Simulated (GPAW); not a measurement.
# Magnetic state of CrNiAs from several starts, part 2 of 2

A self-consistent run ends on one state, which hangs on the start. Several orders of CrNiAs are started in GPAW and their energies compared.

GPAW 26.7.0; PBE; plane waves with GPAW's PAW setups, scalar-relativistic.

So far, largest spin moment in the augmentation sphere (μB): step 2 (run 1 (ferro ++++++)) 2.73.

## 3. Start 2: ferri ++++--

An opposed order shows whether the pairs that it reverses prefer unlike signs.

order2.py

```python
import json
import numpy as np
from ase import Atoms
from ase.parallel import paropen, parprint
from gpaw import GPAW

atoms = Atoms(['Cr', 'Cr', 'Cr', 'Ni', 'Ni', 'Ni', 'As', 'As', 'As'],
    cell=[[6.102, 0.0, 0.0],
         [-3.051, 5.28448701, 0.0],
         [0.0, 0.0, 3.654]],
    scaled_positions=[[0.5729, 0.0, 0.5],
         [0.4271, 0.4271, 0.5],
         [0.0, 0.5729, 0.5],
         [0.2515, 0.0, 0.0],
         [0.7485, 0.7485, 0.0],
         [0.0, 0.2515, 0.0],
         [0.0, 0.0, 0.5],
         [0.33333333, 0.66666667, 0.0],
         [0.66666667, 0.33333333, 0.0]],
    pbc=True,
    magmoms=[2.5, 2.5, 2.5, 1.0, -1.0, -1.0, 0.0, 0.0, 0.0])
atoms.calc = GPAW(mode={'name': 'pw', 'ecut': 550},
    xc='PBE',
    kpts={'size': (8, 8, 8), 'gamma': True},
    occupations={'name': 'fermi-dirac', 'width': 0.05},
    convergence={'density': 1e-05, 'energy': 1e-05},
    maxiter=200,
    symmetry={'tolerance': 1e-4},
    txt='order2.txt')
e = atoms.get_potential_energy(force_consistent=True)
res = {'free_energy': e, 'energy_sigma0': atoms.get_potential_energy(), 'fermi_energy': atoms.calc.get_fermi_level()}
res['moments'] = atoms.get_magnetic_moments().tolist()
res['total'] = atoms.get_magnetic_moment()
parprint('site moments (muB):', np.round(res['moments'], 3))
parprint(f"total moment: {res['total']:.3f} muB")
parprint(f'free energy: {e:.6f} eV')
atoms.calc.write('order2.gpw')
with paropen('results.json', 'w') as f:
    json.dump(res, f)
```

Run with:

```
$ OMP_NUM_THREADS=1 mpirun -n 8 gpaw python order2.py > order2.log
```

The program printed:

```text
site moments (muB): [ 2.732  2.732  2.732  0.014  0.014  0.014 -0.068 -0.093 -0.093]
total moment: 8.764 muB
free energy: -65.864257 eV

--- order2.txt ---
Input parameters:
  mode=PW(ecut=550),
  convergence={'density': 1e-05, 'energy': 1e-05},
  kpts=MonkhorstPack(size=(8, 8, 8), gamma=True),
  maxiter=200,
  occupations=Occupations(name='fermi-dirac', width=0.05),
  symmetry=Symmetry(tolerance=0.0001),
  xc=XC(name='PBE')

Diagonalizing LCAO Hamiltonian
Converting LCAO to pw mode

         Cr
                Cr
            AsAs    Cr
                    As
           Ni  Ni

Atoms  # Å, Bohr magnetons
|   | symbol |         x |        y |        z |    initial magnetic moments |
|---|--------|-----------|----------|----------|-----------------------------|
| 0 |     Cr |  3.495836 | 0.000000 | 1.827000 | ( 0.0000,  0.0000,  2.5000) |
| 1 |     Cr |  1.303082 | 2.257004 | 1.827000 | ( 0.0000,  0.0000,  2.5000) |
| 2 |     Cr | -1.747918 | 3.027483 | 1.827000 | ( 0.0000,  0.0000,  2.5000) |
| 3 |     Ni |  1.534653 | 0.000000 | 0.000000 | ( 0.0000,  0.0000,  1.0000) |
| 4 |     Ni |  2.283674 | 3.955439 | 0.000000 | ( 0.0000,  0.0000, -1.0000) |
| 5 |     Ni | -0.767327 | 1.329048 | 0.000000 | ( 0.0000,  0.0000, -1.0000) |
| 6 |     As |  0.000000 | 0.000000 | 1.827000 | ( 0.0000,  0.0000,  0.0000) |
| 7 |     As | -0.000000 | 3.522991 | 0.000000 | ( 0.0000,  0.0000,  0.0000) |
| 8 |     As |  3.051000 | 1.761496 | 0.000000 | ( 0.0000,  0.0000,  0.0000) |

Unit cell  # Å
| periodic |         x |        y |        z |  lengths |     angles |
|----------|-----------|----------|----------|----------|------------|
|      yes |  6.102000 | 0.000000 | 0.000000 | 6.102000 |  90.000000 |
|      yes | -3.051000 | 5.284487 | 0.000000 | 6.102000 |  90.000000 |
|      yes |  0.000000 | 0.000000 | 3.654000 | 3.654000 | 120.000000 |

Number of symmetries: 4

BZ-sampling:
  Number of BZ points: 512
  Number of IBZ points: 105

  Monkhorst-Pack size: [8, 8, 8]
  Monkhorst-Pack shift: [0.0625, 0.0625, 0.0625]

Plane wave coefficients: 3476
Cutoff: 550.0 eV

Spin-components: 2 (collinear spins)
Bands:           57
Projectors:      51
Spin-degeneracy: 1
Datatype:        complex128

Parallelization:
  kpt:    8
  domain: 1
  band:   1

Density:
  Valence electrons: 81.0
  Components: 2
  Grid points: [35 35 20]
  Charge: 0.0  # |e|

Potential:
  Grid points: [35 35 20]

[... setups left out ...]
Reference energy: -394360.048491  # eV

eigensolver:
  PPCG
  Converge bands: occupied
  niter=2

density mixing:
  MSR1-Mixer
  Pratt-step length: 0.05
  Maximum mixing coefficient: 0.75
  Old densities: 10
  SVD Regularization: 0.005
  Good broyden scale: 1.0
  Trust region scale: 1.0
  Backstep threshold: 4.0
  History deletion threshold: 6.0
  Fourier metric: weight=20.0, sigma=0.015

occupation numbers:
  Fermi-Dirac:
    width: 0.0500  # eV

poisson solver:
  ecut: 4400.0  # eV

xc functional:
  name: PBE with 2 nearest neighbor stencil

convergence criteria:
- Maximum integral of absolute [dens]ity change: 1e-05 electrons / valence electron
- Maximum [total energy] change in last 3 cyles: 1e-05 eV / valence electron
- Maximum integral of absolute [eigenst]ate change: 4e-08 eV^2 / valence electron
maximum number of iterations: 200

SCF iterations
|iter     |      energy | eigst |  dens |  magmom |
|---------|-------------|-------|-------|---------|
|iter:   1|       0s |  -65.902358 | +0.59 |       |  +6.4601|
|iter:   2|      11s |  -65.359256 | -0.92 | -0.90 |  +6.4916|
|iter:   3|      22s |  -66.384157 | -0.84 | -0.98 |  +6.7225|
|iter:   4|      33s |  -65.212832 | -1.26 | -1.04 |  +6.7535|
|iter:   5|      45s |  -65.811187 | -1.56 | -1.22 |  +7.1776|
|iter:   6|      56s |  -66.006456 | -1.49 | -1.33 |  +7.5092|
|iter:   7|      67s |  -66.160914 | -1.54 | -1.39 |  +8.0005|
|iter:   8|      78s |  -65.848239 | -1.80 | -1.52 |  +8.1113|
|iter:   9|      89s |  -65.828916 | -2.61 | -1.76 |  +8.3988|
|iter:  10|     100s |  -65.839426 | -3.21 | -2.16 |  +8.5854|
|iter:  11|     112s |  -65.842246 | -3.40 | -2.32 |  +8.7287|
|iter:  12|     123s |  -65.842368 | -3.65 | -2.69 |  +8.7589|
|iter:  13|     134s |  -65.842668c| -4.24 | -2.98 |  +8.7674|
|iter:  14|     145s |  -65.842707c| -4.71 | -3.32 |  +8.7693|
|iter:  15|     156s |  -65.842708c| -5.11 | -3.60 |  +8.7680|
|iter:  16|     167s |  -65.842703c| -5.45 | -4.05 |  +8.7656|
|iter:  17|     179s |  -65.842712c| -5.68 | -4.18 |  +8.7652|
|iter:  18|     190s |  -65.842705c| -5.92 | -3.76 |  +8.7655|
|iter:  19|     201s |  -65.842703c| -6.36 | -4.59 |  +8.7649|
|iter:  20|     212s |  -65.842702c| -6.66 | -4.91 |  +8.7646|
|iter:  21|     223s |  -65.842701c| -6.94 | -4.93 |  +8.7645|
|iter:  22|     233s |  -65.842701c| -7.21 | -5.32c|  +8.7645|
|iter:  23|     241s |  -65.842701c| -7.45c| -5.50c|  +8.7645|

Converged in 23 steps
Energy contributions relative to reference atoms: (reference = -394360.048491)

Energy contributions:
  Kinetic:          60.358854
  Coulomb:         -53.612526
  Zero:              0.568590
  External:          0.000000
  Xc:              -73.136063
  Entropy:          -0.043111
  Spinorbit:         0.000000
  ----------------------------
  Free energy:     -65.864257
  Extrapolated:    -65.842701

dipole moment: (-23.556843, -40.801664, -46.244985)  # |e|*Ang

Total magnetic moment: (0.000000, 0.000000, 8.764493)

Local magnetic moments
|        x |        y |         z |
|----------|----------|-----------|
| 0.000000 | 0.000000 |  2.731850 |  # Cr   0
| 0.000000 | 0.000000 |  2.731886 |  # Cr   1
| 0.000000 | 0.000000 |  2.731886 |  # Cr   2
| 0.000000 | 0.000000 |  0.014150 |  # Ni   3
| 0.000000 | 0.000000 |  0.014144 |  # Ni   4
| 0.000000 | 0.000000 |  0.014144 |  # Ni   5
| 0.000000 | 0.000000 | -0.068216 |  # As   6
| 0.000000 | 0.000000 | -0.092837 |  # As   7
| 0.000000 | 0.000000 | -0.092837 |  # As   8

Fermi level: 10.299
Eigenvalues  # (at kpt = [0.000, 0.000, 0.000])
| band index |      eig [eV] | occ [0-1] |      eig [eV] | occ [0-1] |
|------------|---------------|-----------|---------------|-----------|
|          0 |       -53.725 |     1.000 |       -53.680 |     1.000 |
|        ... |               |           |               |           |
|         33 |         8.792 |     1.000 |         9.729 |     1.000 |
|         34 |         8.988 |     1.000 |        10.291 |     0.541 |
|         35 |         8.988 |     1.000 |        10.291 |     0.541 |
|         36 |         9.005 |     1.000 |        10.749 |     0.000 |
|         37 |         9.165 |     1.000 |        10.749 |     0.000 |
|         38 |         9.245 |     1.000 |        10.939 |     0.000 |
|         39 |         9.245 |     1.000 |        10.940 |     0.000 |
|         40 |         9.587 |     1.000 |        11.675 |     0.000 |
|         41 |         9.635 |     1.000 |        11.798 |     0.000 |
|         42 |         9.698 |     1.000 |        11.798 |     0.000 |
|         43 |         9.698 |     1.000 |        11.853 |     0.000 |
|         44 |         9.915 |     1.000 |        12.278 |     0.000 |
|         45 |        10.318 |     0.404 |        12.698 |     0.000 |
|         46 |        10.318 |     0.404 |        12.698 |     0.000 |
|         47 |        12.545 |     0.000 |        12.798 |     0.000 |
|        ... |               |           |               |           |
|         56 |        17.732 |     0.000 |        18.392 |     0.000 |

No gap
No difference between direct/indirect transitions
```

It took 4.4 min on 8 MPI ranks of Arm Neoverse V1, shared host; peak memory 2.6 GiB; 35 min of CPU time.

Spin moment in the augmentation sphere by atom:

```tsv
atom	spin moment in the augmentation sphere (μB)
Cr1	2.73
Cr2	2.73
Cr3	2.73
Ni4	0.01
Ni5	0.01
Ni6	0.01
As7	-0.07
As8	-0.09
As9	-0.09
```

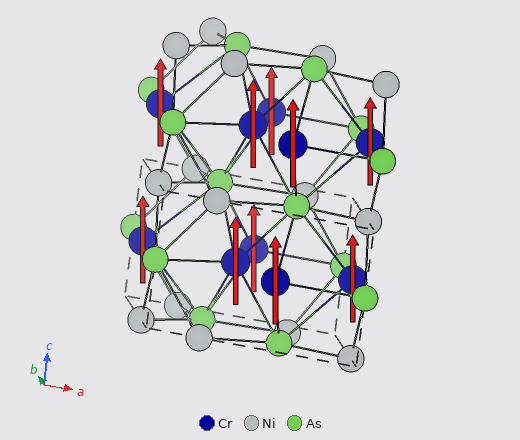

Spin moment in the augmentation sphere as arrows, the longest 2.73 μB. Up and down stand for the sign. Arrows give size and sign along the axis of quantisation, drawn up and down the page. 1×1×2 cells are drawn. Some periodic images of atoms are drawn too.

This step gave:

| Item | Value |
| --- | --- |
| magnetization | 8.764 μB |
| final state | ferromagnetic |

The moments seeded on 3 Ni atoms fell under 0.15 μB.

It lies level with the first start, and its largest moment is 2.73 μB against 2.73 μB.

## 4. Run 3 (ferri ++-+--)

Reversing part of the moments tests the sign of the couplings between them.

order3.py is the script of step 3 with these lines changed:

```diff
@@ -20,3 +20,3 @@
     pbc=True,
-    magmoms=[2.5, 2.5, 2.5, 1.0, -1.0, -1.0, 0.0, 0.0, 0.0])
+    magmoms=[2.5, 2.5, -2.5, 1.0, -1.0, -1.0, 0.0, 0.0, 0.0])
 atoms.calc = GPAW(mode={'name': 'pw', 'ecut': 550},
@@ -28,3 +28,3 @@
     symmetry={'tolerance': 1e-4},
-    txt='order2.txt')
+    txt='order3.txt')
 e = atoms.get_potential_energy(force_consistent=True)
@@ -36,3 +36,3 @@
 parprint(f'free energy: {e:.6f} eV')
-atoms.calc.write('order2.gpw')
+atoms.calc.write('order3.gpw')
 with paropen('results.json', 'w') as f:
```

Run with:

```
$ OMP_NUM_THREADS=1 mpirun -n 8 gpaw python order3.py > order3.log
```

The program printed:

```text
site moments (muB): [ 2.549  2.549 -2.577  0.022  0.022  0.022 -0.032 -0.032 -0.032]
total moment: 2.701 muB
free energy: -65.748558 eV

--- order3.txt ---
Input parameters:
  mode=PW(ecut=550),
  convergence={'density': 1e-05, 'energy': 1e-05},
  kpts=MonkhorstPack(size=(8, 8, 8), gamma=True),
  maxiter=200,
  occupations=Occupations(name='fermi-dirac', width=0.05),
  symmetry=Symmetry(tolerance=0.0001),
[...]
|         36 |         9.160 |     1.000 |         9.614 |     1.000 |
[...]
|         45 |        11.709 |     0.000 |        11.798 |     0.000 |
|         46 |        11.804 |     0.000 |        12.496 |     0.000 |
|         47 |        12.567 |     0.000 |        12.644 |     0.000 |
|        ... |               |           |               |           |
|         53 |        15.273 |     0.000 |        15.459 |     0.000 |

No gap
No difference between direct/indirect transitions

[key lines of the parts left out:]
Free energy:     -65.748558
Converged in 31 steps
dipole moment: (-23.574035, -40.825044, -46.244946)  # |e|*Ang
Fermi level: 10.277
```

Wall time 8.8 min (8 MPI ranks); peak memory 3 GiB; 70 min of CPU time.

Spin moment in the augmentation sphere by atom:

```tsv
atom	spin moment in the augmentation sphere (μB)
Cr1	2.55
Cr2	2.55
Cr3	-2.58
Ni4	0.02
Ni5	0.02
Ni6	0.02
As7	-0.03
As8	-0.03
As9	-0.03
```

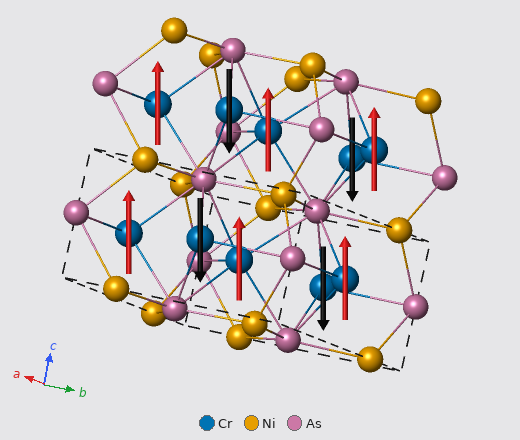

Spin moment in the augmentation sphere as arrows, the longest 2.58 μB. Up and down stand for the sign. Arrows give size and sign along the axis of quantisation, drawn up and down the page. The two directions have two colours. 1×1×2 cells are drawn. Some periodic images of atoms are drawn too.

This step gave:

```
magnetization : 2.701 μB
final state   : ferrimagnetic
```

The moments seeded on 3 Ni atoms fell under 0.15 μB.

It lies 19.3 meV a seeded atom over the first start, and its largest moment is 2.58 μB against 2.73 μB.

## 5. Order 4, typed as no spin polarisation

This run holds no moments, which gives a state to set the others against.

nospin.py is the script of step 4 with these lines changed:

```diff
@@ -19,4 +19,3 @@
          [0.66666667, 0.33333333, 0.0]],
-    pbc=True,
-    magmoms=[2.5, 2.5, -2.5, 1.0, -1.0, -1.0, 0.0, 0.0, 0.0])
+    pbc=True)
 atoms.calc = GPAW(mode={'name': 'pw', 'ecut': 550},
@@ -28,11 +27,7 @@
     symmetry={'tolerance': 1e-4},
-    txt='order3.txt')
+    txt='nospin.txt')
 e = atoms.get_potential_energy(force_consistent=True)
 res = {'free_energy': e, 'energy_sigma0': atoms.get_potential_energy(), 'fermi_energy': atoms.calc.get_fermi_level()}
-res['moments'] = atoms.get_magnetic_moments().tolist()
-res['total'] = atoms.get_magnetic_moment()
-parprint('site moments (muB):', np.round(res['moments'], 3))
-parprint(f"total moment: {res['total']:.3f} muB")
 parprint(f'free energy: {e:.6f} eV')
-atoms.calc.write('order3.gpw')
+atoms.calc.write('nospin.gpw')
 with paropen('results.json', 'w') as f:
```

Run with:

```
$ OMP_NUM_THREADS=1 mpirun -n 8 gpaw python nospin.py > nospin.log
```

The program printed:

```text
free energy: -64.703647 eV

--- nospin.txt ---
Input parameters:
  mode=PW(ecut=550),
  convergence={'density': 1e-05, 'energy': 1e-05},
  kpts=MonkhorstPack(size=(8, 8, 8), gamma=True),
  maxiter=200,
  occupations=Occupations(name='fermi-dirac', width=0.05),
  symmetry=Symmetry(tolerance=0.0001),
  xc=XC(name='PBE')

Diagonalizing LCAO Hamiltonian
Converting LCAO to pw mode

         Cr
                Cr
[...]
|        ... |               |           |
|         32 |         9.043 |     2.000 |
|         33 |         9.081 |     2.000 |
|         34 |         9.286 |     2.000 |
|         35 |         9.287 |     2.000 |
[...]
|         45 |        11.100 |     0.000 |
|         46 |        11.100 |     0.000 |
|         47 |        12.460 |     0.000 |
|        ... |               |           |
|         52 |        14.858 |     0.000 |

No gap
No difference between direct/indirect transitions

[key lines of the parts left out:]
Free energy:     -64.703647
Converged in 30 steps
dipole moment: (-23.628970, -40.926576, -46.226131)  # |e|*Ang
Fermi level: 10.146
```

The job ended after 90 s (8 MPI ranks; peak memory 1.9 GiB).

Numbers from this step:

```
final state : non-magnetic (no spin polarisation)
```

It lies 193 meV a seeded atom over the first start.

## 6. Ranking

These are free energies at a smearing of 0.05 eV, so its entropy term is in the differences. They are divided by the number of seeded atoms, so that cells of unlike size compare.

Orders:

```tsv
start	final state	typed order kept	energy over the lowest (meV a seeded atom)	largest site moment (μB)	net moment (μB a primitive cell)	mesh matched	CPU time (s)
ferro ++++++	ferromagnetic	no	2.34e-4	2.732	8.765	yes	1058
ferri ++++--	ferromagnetic	no	0	2.732	8.764	yes	2090
ferri ++-+--	ferrimagnetic	no	19.28	2.577	2.701	yes	4210
no spin polarisation	non-magnetic	-	193.4	0	0	yes	718.3
```

## 7. Results

```json
{"lowest state found": "ferromagnetic (typed ferro ++++++)", "largest site moment": "2.73 μB", "next state": "ferrimagnetic, 19.3 meV a seeded atom higher", "energy gained by spin polarisation": "193 meV a seeded atom"}
```

The lowest state found is ferromagnetic, reached from the start ferro ++++++, with moments up to 2.73 μB. The next state costs 19 meV a seeded atom. The divisor counts seeded atoms that end without a moment (3 of 6 in the lowest run); counted by the atoms that keep one, the energies are 2 times larger. Forming the largest moments gains far more than ordering them, so they should outlast the ordering temperature. This is the lowest of 4 finished starts, no proof of the ground state.

[Logs and program files are shortened in this print: banners, set-up blocks, solver, clock and traceback lines can be left out without a mark of their own.]

[Logs are printed without paths, hosts, clocks, repeated set-up lines and the standing remarks that a program may print on its own settings, such as how far it seeks lower states.]

[Hosts, paths, dates, database ids (printed as entryN), source tags and the programs' standing remarks are cut or masked in the printed files.]

[Where a cell is said to come from a database of computed structures, the database is the Materials Project.]
